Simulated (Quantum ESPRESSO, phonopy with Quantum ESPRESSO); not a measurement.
# Grüneisen parameters and expansion of AlP (F-43m), part 6 of 8

Aim: how the vibrations of AlP shift with volume, and the expansion that follows.

Measurements to reproduce:
- heat capacity C_P per formula unit 42 J/mol/K and bulk modulus 86 GPa near room temperature (given in “High-Throughput Prediction of Finite-Temperature Properties using the Quasi-Harmonic Approximation”, 2016, arXiv:1603.06924)

Quantum ESPRESSO 7.5; DFT LDA, scalar-relativistic, plane waves, PseudoDojo norm-conserving pseudopotentials.

So far. Step 5 (Zone-centre response): The Born charges sum to zero within 0.051 e; the rest is removed before use. Acoustic frequencies in this log differ from zero by the error of the sum rule, which ph.x does not impose. Step 7 (A displaced supercell): At this level the gap is 1.40 eV on the k-mesh of the self-consistent run, which can miss the band edges.

The database entry behind the starting cell differs from later determinations by our own check (0.1 to 0.3 % short, probably kX units), so it need not match the best structure at ambient conditions.

**8. Phonons, V/V0 1**

This step: DFT LDA, scalar-relativistic, plane waves, PseudoDojo norm-conserving pseudopotentials (phonopy with Quantum ESPRESSO 4.10.0 / 7.5).

Wall time 56 s (8 threads of Arm Neoverse V1, shared host); 7 min of CPU time.

This step gave:

```yaml
point_group: -43m
highest_frequency: 493.8 cm⁻¹
debye_temperature_from_the_second_moment: 618 K
lowest_frequency_on_the_path: 0 cm⁻¹
zero_point_energy: 0.1130 eV/cell
gamma_frequencies: 0, 0, 0, 441.2, 441.2, 441.2 cm⁻¹ (negative: imaginary)
```

Phonopy, LO-TO term from ph.x's tensors. The phonon branches at the labelled points (cm⁻¹):

| point | branch 1 | branch 2 | branch 3 | branch 4 | branch 5 | branch 6 |
| --- | --- | --- | --- | --- | --- | --- |
| Γ | 0 | 0 | 0 | 441 | 441 | 494 |
| X | 139 | 139 | 353 | 413 | 414 | 414 |
| U | 130 | 205 | 331 | 375 | 418 | 437 |
| jump to K | 130 | 205 | 331 | 375 | 418 | 437 |
| Γ | 0 | 0 | 0 | 441 | 441 | 494 |
| L | 102 | 102 | 337 | 403 | 428 | 428 |
| W | 165 | 198 | 333 | 362 | 420 | 437 |
| X | 139 | 139 | 353 | 413 | 414 | 414 |

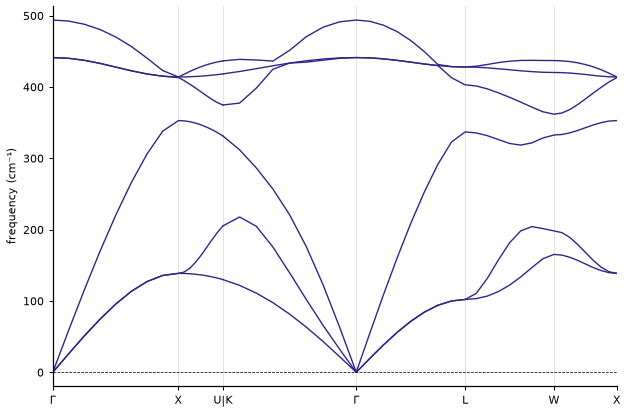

Phonon branches along the path.

Harmonic. Thermo, by row:

| T (K) | F_vib (meV/atom) | S (J/mol-atom/K) | C_V (J/mol-atom/K) |
| --- | --- | --- | --- |
| 0 | 56.48 | 0 | 0 |
| 50 | 56.28 | 1.402 | 3.269 |
| 100 | 54.59 | 5.292 | 8.491 |
| 150 | 50.72 | 9.66 | 13.21 |
| 200 | 44.59 | 13.97 | 16.67 |
| 250 | 36.3 | 17.95 | 18.97 |
| 300 | 26.05 | 21.56 | 20.5 |
| 350 | 14.02 | 24.8 | 21.53 |
| 400 | 0.4 | 27.72 | 22.25 |
| 450 | -14.66 | 30.37 | 22.77 |
| 500 | -31.04 | 32.79 | 23.16 |
| 550 | -48.61 | 35.02 | 23.45 |
| 600 | -67.3 | 37.06 | 23.68 |
| 650 | -87 | 38.97 | 23.86 |
| 700 | -107.7 | 40.74 | 24 |
| 750 | -129.2 | 42.4 | 24.12 |
| 800 | -151.6 | 43.96 | 24.21 |
| 850 | -174.8 | 45.43 | 24.3 |
| 900 | -198.7 | 46.82 | 24.36 |
| 950 | -223.3 | 48.14 | 24.42 |
| 1000 | -248.6 | 49.4 | 24.47 |

The modes has structure finer than the step of the table below, so its rows give means over 25 cm⁻¹, whole bins alone (the curve runs from -10 to 518 cm⁻¹). Peaks (cm⁻¹: height): Al 126.0: 0.0116, 434.6: 0.0578; P 109.4: 0.0123, 318.5: 0.0131, 434.6: 0.0450.

Phonopy on the run's constants, 19x19x19 mesh, Gaussian sigma 3.8 cm⁻¹. Table of modes by wavenumber; means over each step; values in 1/cm⁻¹/cell:

| wavenumber (cm⁻¹) | Al | P |
| --- | --- | --- |
| 25 | 2.9e-4 | 3.4e-4 |
| 50 | 0.00115 | 0.00130 |
| 75 | 0.00303 | 0.00340 |
| 100 | 0.00818 | 0.00892 |
| 125 | 0.0108 | 0.0112 |
| 150 | 0.00722 | 0.00741 |
| 175 | 0.00471 | 0.00538 |
| 200 | 0.00473 | 0.00584 |
| 225 | 0.00135 | 0.00179 |
| 250 | 0.00144 | 0.00206 |
| 275 | 0.00210 | 0.00330 |
| 300 | 0.00321 | 0.00610 |
| 325 | 0.00322 | 0.00984 |
| 350 | 2.7e-4 | 0.00158 |
| 375 | 0.00635 | 0.00218 |
| 400 | 0.00902 | 0.00521 |
| 425 | 0.0382 | 0.0335 |
| 450 | 0.0119 | 0.00844 |
| 475 | 0.00251 | 0.00194 |
| 500 | 2.8e-4 | 2.4e-4 |

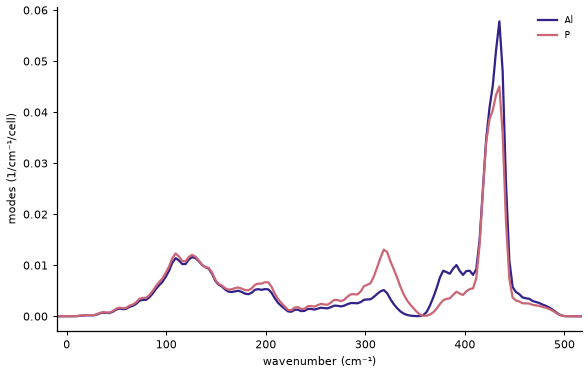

Modes, plotted against wavenumber.

No LO-TO term. The modes at Γ (shares of kinetic energy by element, %):

| mode | frequency (cm⁻¹) | symmetry | Al % | P % |
| --- | --- | --- | --- | --- |
| 1 | 0.0 | T2 | 47 | 53 |
| 2 | 0.0 | T2 | 47 | 53 |
| 3 | 0.0 | T2 | 47 | 53 |
| 4 | 441.2 | T2 | 53 | 47 |
| 5 | 441.2 | T2 | 53 | 47 |
| 6 | 441.2 | T2 | 53 | 47 |

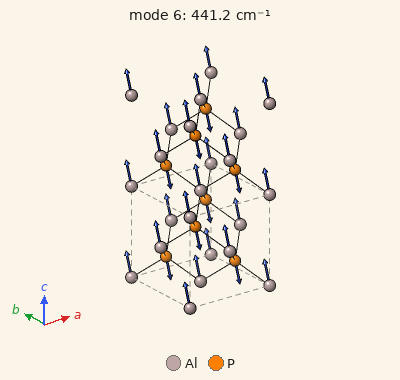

Displacement patterns of mode 6 at Γ; arrows are exaggerated. Bonds to atoms that aren't drawn are left out. 1×1×2 conventional cells are drawn. Some periodic images of atoms are drawn too.

No mode is imaginary beyond numerical noise along the path.

The time given is that of the 2 pw.x runs on displaced cells behind this step.

**9. Self-consistent run, V/V0 1.015**

A tight ground state at this cell gives the energy of this member; its pressure is the stress at this cutoff, which can carry an offset from the finite basis.

This step: DFT LDA, scalar-relativistic, plane waves, PseudoDojo norm-conserving pseudopotentials (Quantum ESPRESSO 7.5).

System of this step: AlP. The structure is cubic, space group F-43m (No. 216). Conventional cell: a = 5.454 Å, b = 5.454 Å, c = 5.454 Å, α = 90.00°, β = 90.00°, γ = 90.00°. Nearest to Al lie 4 P at 2.36 Å. Nearest to P lie 4 Al at 2.36 Å. Farther neighbours are not listed.

Input file scf.in:

```
 &control
    calculation='scf',
    prefix='x',
    outdir='./tmp',
    pseudo_dir='./pseudo',
    tprnfor=.true.,
    tstress=.true.,
 /
 &system
    ibrav=0,
    nat=2,
    ntyp=2,
    ecutwfc=48.0,
    occupations='fixed',
    nbnd=6,
 /
 &electrons
    conv_thr=1.0d-12,
    mixing_beta=0.7,
    electron_maxstep=100,
 /
ATOMIC_SPECIES
 Al     26.9815  Al.upf
 P      30.9738  P.upf
CELL_PARAMETERS angstrom
     0.000000000    2.726757328    2.726757328
     2.726757328    0.000000000    2.726757328
     2.726757328    2.726757328    0.000000000
ATOMIC_POSITIONS crystal
 Al     0.000000000   0.000000000   0.000000000
 P      0.250000000   0.250000000   0.250000000
K_POINTS automatic
 8 8 8 0 0 0
```

Command:

```bash
$ OMP_NUM_THREADS=1 mpirun -n 8 pw.x -nk 8 -in scf.in > scf.out
```

The log of the run:

```text
[banner, memory and clock lines left out]
Program PWSCF v.7.5

     Message from routine setup:
     using ibrav=0 with symmetry is DISCOURAGED, use correct ibrav instead

     G-vector sticks info

     bravais-lattice index     =            0
     lattice parameter (alat)  =       7.2872  a.u.
     unit-cell volume          =     273.6315 (a.u.)^3
     number of atoms/cell      =            2
     number of atomic types    =            2
     number of electrons       =         8.00
[...]
atom    2 type  2   force =     0.00000000    0.00000000    0.00000000

     Total force =     0.000000     Total SCF correction =     0.000000

     Computing stress (Cartesian axis) and pressure

          total   stress  (Ry/bohr**3)                   (kbar)     P=      -12.93
[...]
-0.00000000  -0.00008790  -0.00000000           -0.00      -12.93       -0.00
   0.00000000  -0.00000000  -0.00008790            0.00       -0.00      -12.93

     XML data file, charge density, pseudopotentials, collected wavefunctions
[key lines of the parts left out:]
!    total energy              =     -18.72426226 Ry
convergence has been achieved in  13 iterations
```

It took 2.2 s on 8 MPI ranks.

At this level the gap is 1.45 eV on the k-mesh of the self-consistent run, which can miss the band edges.

**10. Born charges and dielectric tensor**

In a polar crystal the Born charges and ε∞ give the long-range dipole term that a finite supercell misses. They are those of this k-mesh and were not tested on a denser one; where the gap is small they converge slowly, and the LO modes with them.

Input file ph.in:

```
phonons
 &inputph
    prefix='x',
    outdir='./tmp',
    fildyn='x.dyn',
    tr2_ph=1.0d-18,
    epsil=.true.,
 /
0.000000000 0.000000000 0.000000000
```

scf.in is that of step 9.

Command:

```bash
$ OMP_NUM_THREADS=1 mpirun -n 8 ph.x -nk 8 -in ph.in > ph.out
```

The log of the run:

```text
[banner, memory and clock lines left out]
Program PHONON v.7.5

     ./tmp/x.save/

     IMPORTANT: XC functional enforced from input :
     Exchange-correlation= PW
                           (   1   4   0   0   0   0   0)
     Any further DFT definition will be discarded
     Please, verify this is what you really want

     G-vector sticks info

     Reading collected, re-writing distributed wavefunctions in ./tmp/

     Number and degeneracy of irreps per q-point
       N         xq(1)         xq(2)         xq(3)   N irreps
[...]
freq (    1) =      -0.014983 [THz] =      -0.499776 [cm-1]
     freq (    2) =      -0.014983 [THz] =      -0.499776 [cm-1]
     freq (    3) =      -0.014983 [THz] =      -0.499776 [cm-1]
     freq (    4) =      12.987302 [THz] =     433.209781 [cm-1]
     freq (    5) =      12.987302 [THz] =     433.209781 [cm-1]
     freq (    6) =      12.987302 [THz] =     433.209781 [cm-1]
 **************************************************************************

     Mode symmetry, T_d (-43m)  point group:

     freq (   1-   3) =         -0.5  [cm-1]   --> T_2  G_15 P_4   I+R
     freq (   4-   6) =        433.2  [cm-1]   --> T_2  G_15 P_4   I+R
```

The job ended after 15 s (8 MPI ranks).

The Born charges sum to zero within 0.051 e; the rest is removed before use. Acoustic frequencies in this log differ from zero by the error of the sum rule, which ph.x does not impose.

**11. A displaced supercell**

One atom (for the harmonic constants) or a pair of atoms (for the cubic ones) is moved by a few hundredths of an ångström; the forces on all atoms give a column of force constants. The threshold is tight because the forces are small.

System of this step: AlP. The structure is monoclinic, space group Cm (No. 8). The conventional cell has a = 13.358 Å, b = 7.712 Å, c = 7.712 Å, α = 90.00°, β = 125.26°, γ = 90.00°. Nearest to Al lie 4 P at 2.35 to 2.38 Å. Nearest to Al lie 4 P at 2.36 Å. Al has 4 P at 2.36 Å nearest. Nearest to Al lie 4 P at 2.36 Å. Farther neighbours are not listed.

Input file disp-00001.in:

```
 &control
    calculation='scf',
    prefix='x',
    outdir='./tmp',
    pseudo_dir='./pseudo',
    tprnfor=.true.,
    disk_io='none',
 /
 &system
    ibrav=0,
    nat=16,
    ntyp=2,
    ecutwfc=48.0,
    occupations='fixed',
    nbnd=34,
 /
 &electrons
    conv_thr=1.0d-11,
    mixing_beta=0.7,
    electron_maxstep=100,
 /
ATOMIC_SPECIES
 Al     26.9815  Al.upf
 P      30.9738  P.upf
CELL_PARAMETERS angstrom
     0.000000000    5.453514656    5.453514656
     5.453514656    0.000000000    5.453514656
     5.453514656    5.453514656    0.000000000
ATOMIC_POSITIONS crystal
 Al     0.002593215   0.000000000   0.000000000
 Al     0.500000000   0.000000000   0.000000000
 Al     0.000000000   0.500000000   0.000000000
 Al     0.500000000   0.500000000   0.000000000
 Al     0.000000000   0.000000000   0.500000000
 Al     0.500000000   0.000000000   0.500000000
 Al     0.000000000   0.500000000   0.500000000
 Al     0.500000000   0.500000000   0.500000000
 P      0.125000000   0.125000000   0.125000000
 P      0.625000000   0.125000000   0.125000000
 P      0.125000000   0.625000000   0.125000000
 P      0.625000000   0.625000000   0.125000000
 P      0.125000000   0.125000000   0.625000000
 P      0.625000000   0.125000000   0.625000000
 P      0.125000000   0.625000000   0.625000000
 P      0.625000000   0.625000000   0.625000000
K_POINTS automatic
 3 3 3 0 0 0
```

Command:

```bash
$ OMP_NUM_THREADS=1 mpirun -n 4 pw.x -nk 4 -in disp-00001.in > disp-00001.out
```

The log of the run:

```text
[banner, memory and clock lines left out]
Program PWSCF v.7.5

     Message from routine setup:
     using ibrav=0 with symmetry is DISCOURAGED, use correct ibrav instead

     G-vector sticks info

     bravais-lattice index     =            0
     lattice parameter (alat)  =      14.5744  a.u.
     unit-cell volume          =    2189.0519 (a.u.)^3
     number of atoms/cell      =           16
     number of atomic types    =            2
     number of electrons       =        64.00
[...]
atom    1 type  1   force =    -0.00022432   -0.00611388   -0.00611388
     atom    2 type  1   force =     0.00000462    0.00088254    0.00088254
     atom    3 type  1   force =     0.00043331   -0.00061487    0.00045089
[...]
atom   15 type  2   force =    -0.00006169    0.00000442    0.00000442
     atom   16 type  2   force =     0.00006165    0.00000459    0.00000459

     Total force =     0.010560     Total SCF correction =     0.000002
     Message from routine punch:
     Nothing written, as per user request (disk_io='none')
[key lines of the parts left out:]
!    total energy              =    -149.78893323 Ry
convergence has been achieved in  16 iterations
```

Elapsed: 77 s, on 4 MPI ranks; 5.1 min of CPU time.

**12. Phonons, V/V0 1.015**

This step: DFT LDA, scalar-relativistic, plane waves, PseudoDojo norm-conserving pseudopotentials (phonopy with Quantum ESPRESSO 4.10.0 / 7.5).

Run time: 77 s. Hardware: 8 threads; 10 min of CPU time.

Phonopy, LO-TO term from ph.x's tensors. Phonon branches along the path, in cm⁻¹:

| point | branch 1 | branch 2 | branch 3 | branch 4 | branch 5 | branch 6 |
| --- | --- | --- | --- | --- | --- | --- |
| Γ | 0 | 0 | 0 | 433 | 433 | 486 |
| X | 142 | 142 | 347 | 404 | 404 | 408 |
| U | 133 | 207 | 326 | 368 | 408 | 427 |
| jump to K | 133 | 207 | 326 | 368 | 408 | 427 |
| Γ | 0 | 0 | 0 | 433 | 433 | 486 |
| L | 105 | 105 | 335 | 394 | 419 | 419 |
| W | 168 | 200 | 327 | 356 | 410 | 427 |
| X | 142 | 142 | 347 | 404 | 404 | 408 |

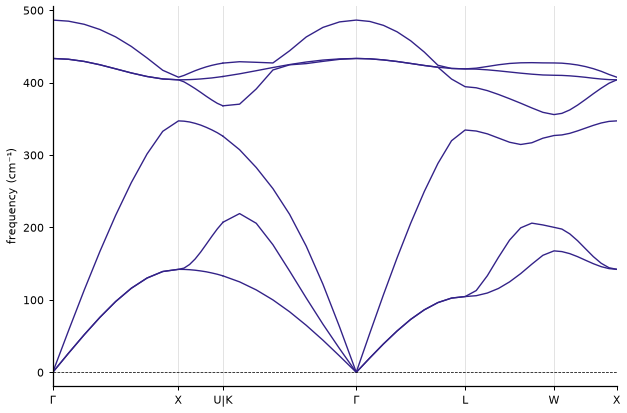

Phonon branches along the path.

No mode is imaginary beyond numerical noise along the path. The highest zone-centre mode (no LO–TO term) moved by -1.8 % for a volume change of +1.5 %.

The time given is that of the 2 pw.x runs on displaced cells behind this step.

**13. Ground state at this cell, V/V0 0.985**

A tight ground state at this cell gives the energy of this member; its pressure is the stress at this cutoff, which can carry an offset from the finite basis.

This step: DFT LDA, scalar-relativistic, plane waves, PseudoDojo norm-conserving pseudopotentials (Quantum ESPRESSO 7.5).

System of this step: AlP. It takes space group F-43m (No. 216, cubic). Conventional cell: a = 5.399 Å, b = 5.399 Å, c = 5.399 Å, α = 90.00°, β = 90.00°, γ = 90.00°. Nearest to Al lie 4 P at 2.34 Å. Nearest to P lie 4 Al at 2.34 Å. Farther neighbours are not listed.

Changes to scf.in since step 10:

```diff
@@ -25,5 +25,5 @@
 CELL_PARAMETERS angstrom
-     0.000000000    2.726757328    2.726757328
-     2.726757328    0.000000000    2.726757328
-     2.726757328    2.726757328    0.000000000
+     0.000000000    2.699623614    2.699623614
+     2.699623614    0.000000000    2.699623614
+     2.699623614    2.699623614    0.000000000
 ATOMIC_POSITIONS crystal
```

Command:

```bash
$ OMP_NUM_THREADS=1 mpirun -n 8 pw.x -nk 8 -in scf.in > scf.out
```

The log of the run:

```text
[banner, memory and clock lines left out]
Program PWSCF v.7.5

     Message from routine setup:
     using ibrav=0 with symmetry is DISCOURAGED, use correct ibrav instead

     G-vector sticks info

     bravais-lattice index     =            0
     lattice parameter (alat)  =       7.2147  a.u.
     unit-cell volume          =     265.5439 (a.u.)^3
     number of atoms/cell      =            2
     number of atomic types    =            2
     number of electrons       =         8.00
[...]
atom    2 type  2   force =    -0.00000000    0.00000000   -0.00000000

     Total force =     0.000000     Total SCF correction =     0.000000

     Computing stress (Cartesian axis) and pressure

          total   stress  (Ry/bohr**3)                   (kbar)     P=       13.96
[...]
0.00000000   0.00009487   0.00000000            0.00       13.96        0.00
   0.00000000   0.00000000   0.00009487            0.00        0.00       13.96

     XML data file, charge density, pseudopotentials, collected wavefunctions
[key lines of the parts left out:]
!    total energy              =     -18.72424931 Ry
convergence has been achieved in  12 iterations
```

Elapsed: 1.6 s, on 8 MPI ranks; 12 s of CPU time.

The run ends at a pressure of 1.40 GPa.

**14. Born charges and dielectric tensor**

In a polar crystal the Born charges and ε∞ give the long-range dipole term that a finite supercell misses. They are those of this k-mesh and were not tested on a denser one; where the gap is small they converge slowly, and the LO modes with them.

ph.in is that of step 10.

scf.in is that of step 13.

Command:

```bash
$ OMP_NUM_THREADS=1 mpirun -n 8 ph.x -nk 8 -in ph.in > ph.out
```

The log of the run:

```text
[banner, memory and clock lines left out]
Program PHONON v.7.5

     ./tmp/x.save/

     IMPORTANT: XC functional enforced from input :
     Exchange-correlation= PW
                           (   1   4   0   0   0   0   0)
     Any further DFT definition will be discarded
     Please, verify this is what you really want

     G-vector sticks info

     Reading collected, re-writing distributed wavefunctions in ./tmp/

     Number and degeneracy of irreps per q-point
       N         xq(1)         xq(2)         xq(3)   N irreps
[...]
freq (    1) =      -0.015014 [THz] =      -0.500820 [cm-1]
     freq (    2) =      -0.015014 [THz] =      -0.500820 [cm-1]
     freq (    3) =      -0.015014 [THz] =      -0.500820 [cm-1]
     freq (    4) =      13.463101 [THz] =     449.080723 [cm-1]
     freq (    5) =      13.463101 [THz] =     449.080723 [cm-1]
     freq (    6) =      13.463101 [THz] =     449.080723 [cm-1]
 **************************************************************************

     Mode symmetry, T_d (-43m)  point group:

     freq (   1-   3) =         -0.5  [cm-1]   --> T_2  G_15 P_4   I+R
     freq (   4-   6) =        449.1  [cm-1]   --> T_2  G_15 P_4   I+R
```

Wall time 9.2 s (8 MPI ranks).

ε∞:

```
8.54 0.00 0.00
0.00 8.54 0.00
0.00 0.00 8.54
```

The Born charges sum to zero within 0.052 e; the rest is removed before use. Acoustic frequencies in this log differ from zero by the error of the sum rule, which ph.x does not impose.

**15. A displaced supercell**

One atom (for the harmonic constants) or a pair of atoms (for the cubic ones) is moved by a few hundredths of an ångström; the forces on all atoms give a column of force constants. The threshold is tight because the forces are small.

System of this step: AlP. It takes space group Cm (No. 8, monoclinic). Conventional cell: a = 13.225 Å, b = 7.636 Å, c = 7.636 Å, α = 90.00°, β = 125.26°, γ = 90.00°. Nearest to Al lie 4 P at 2.32 to 2.35 Å. Al has 4 P at 2.34 Å nearest. Nearest to Al lie 4 P at 2.34 Å. Al has 4 P at 2.34 Å nearest. Farther neighbours are not listed.

Changes to disp-00001.in since step 11:

```diff
@@ -25,7 +25,7 @@
 CELL_PARAMETERS angstrom
-     0.000000000    5.453514656    5.453514656
-     5.453514656    0.000000000    5.453514656
-     5.453514656    5.453514656    0.000000000
+     0.000000000    5.399247228    5.399247228
+     5.399247228    0.000000000    5.399247228
+     5.399247228    5.399247228    0.000000000
 ATOMIC_POSITIONS crystal
- Al     0.002593215   0.000000000   0.000000000
+ Al     0.002619279   0.000000000   0.000000000
  Al     0.500000000   0.000000000   0.000000000
```

Command:

```bash
$ OMP_NUM_THREADS=1 mpirun -n 4 pw.x -nk 4 -in disp-00001.in > disp-00001.out
```

The log of the run:

```text
[banner, memory and clock lines left out]
Program PWSCF v.7.5

     Message from routine setup:
     using ibrav=0 with symmetry is DISCOURAGED, use correct ibrav instead

     G-vector sticks info

     bravais-lattice index     =            0
     lattice parameter (alat)  =      14.4294  a.u.
     unit-cell volume          =    2124.3508 (a.u.)^3
     number of atoms/cell      =           16
     number of atomic types    =            2
     number of electrons       =        64.00
[...]
atom    1 type  1   force =    -0.00024581   -0.00656443   -0.00656443
     atom    2 type  1   force =     0.00000460    0.00090670    0.00090670
     atom    3 type  1   force =     0.00044448   -0.00061993    0.00046387
[...]
atom   15 type  2   force =    -0.00006182    0.00000413    0.00000413
     atom   16 type  2   force =     0.00006168    0.00000463    0.00000463

     Total force =     0.011418     Total SCF correction =     0.000004
     Message from routine punch:
     Nothing written, as per user request (disk_io='none')
[key lines of the parts left out:]
!    total energy              =    -149.78864855 Ry
convergence has been achieved in  16 iterations
```

Run time: 57 s. Hardware: 4 MPI ranks; 3.8 min of CPU time.

**16. Phonons, V/V0 0.985**

This step: DFT LDA, scalar-relativistic, plane waves, PseudoDojo norm-conserving pseudopotentials (phonopy with Quantum ESPRESSO 4.10.0 / 7.5).

Run time: 57 s. Hardware: 8 threads; 7.4 min of CPU time.

No mode is imaginary beyond numerical noise along the path. The highest zone-centre mode (no LO–TO term) moved by +1.8 % for a volume change of -1.5 %.

The time given is that of the 2 pw.x runs on displaced cells behind this step.

(Continued in part 7 of 8.)

[Logs are printed without paths, hosts, clocks, repeated set-up lines and the standing remarks that a program may print on its own settings, such as how far it seeks lower states.]

[Hosts, paths, dates, database ids (printed as entryN), source tags and the programs' standing remarks are cut or masked in the printed files.]

[A step with changed settings may run another functional than the one named; its input shows which.]

[Of the runs on displaced cells, only some may be shown.]
